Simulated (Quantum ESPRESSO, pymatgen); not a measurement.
# The cell of TiC by four functionals, against the measured one

Khamrabaevite (TiC) in the cubic space group Fm3̄m; a = 4.328 Å, as measured (Acta Chemica Scandinavica A 32, 89 (1978)). The cell and the atoms were relaxed at zero pressure with four functionals in Quantum ESPRESSO.

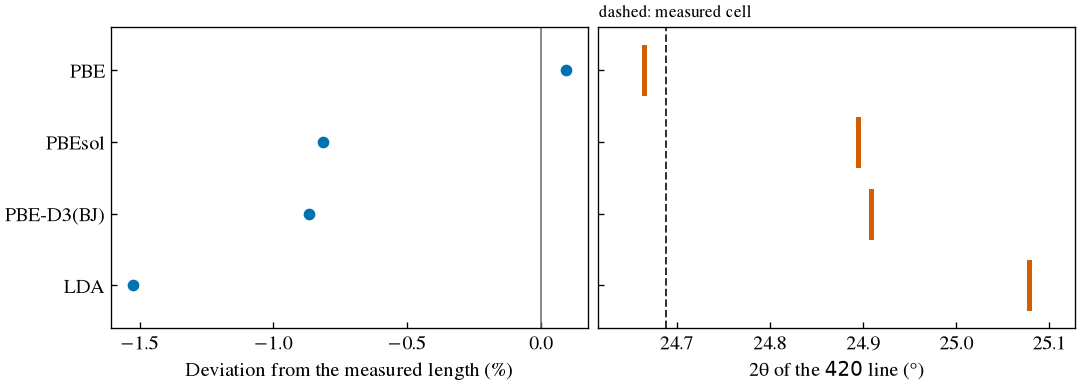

The volume deviates by −4.5 % with LDA, the smallest cell, to +0.3 % with PBE, the largest. LDA, PBEsol and PBE follow in their usual order: LDA binds most strongly, PBE least. The dispersion correction in PBE-D3(BJ) makes the cell's volume 2.9 % smaller than with PBE alone. In a powder pattern that matters: with X-rays of 0.4138 Å the (420) line stands at 24.69° for the measured cell and between 24.67° and 25.08° for the computed ones, a smaller cell giving the larger angle. The computed cells leave out thermal expansion and zero-point motion, which usually make a real cell slightly larger; the temperature of the measurement isn't recorded.

```
functional  a (Å)  volume (%)
  measured  4.328            
       LDA  4.262        −4.5
PBE-D3(BJ)  4.290        −2.6
    PBEsol  4.293        −2.4
       PBE  4.332        +0.3
```

What the underlying runs cost (TiC), on shared hosts:

| program | run | level | atoms | k-mesh | cutoff | hardware | wall time |
| --- | --- | --- | --- | --- | --- | --- | --- |
| pymatgen | X-ray powder pattern | – | – | – | – | 3 threads of Intel Xeon at 2.80GHz (Skylake/Cascade Lake) | 3.8 s |
| Quantum ESPRESSO's pw.x | cell relaxation | PBE | 2 | 13×13×13 | 544.2 eV | 3 MPI ranks of Intel Xeon at 2.80GHz (Skylake/Cascade Lake) | 26 s |
| Quantum ESPRESSO's pw.x | cell relaxation | PBE-D3(BJ) | 2 | 13×13×13 | 544.2 eV | 3 MPI ranks of Intel Xeon at 2.80GHz (Skylake/Cascade Lake) | 34 s |
| Quantum ESPRESSO's pw.x | cell relaxation | LDA | 2 | 13×13×13 | 544.2 eV | 3 MPI ranks of Intel Xeon at 2.80GHz (Skylake/Cascade Lake) | 37 s |
| Quantum ESPRESSO's pw.x | cell relaxation | PBEsol | 2 | 13×13×13 | 544.2 eV | 3 MPI ranks of Intel Xeon at 2.80GHz (Skylake/Cascade Lake) | 38 s |

[This study's Quantum ESPRESSO runs used version 7.5.]
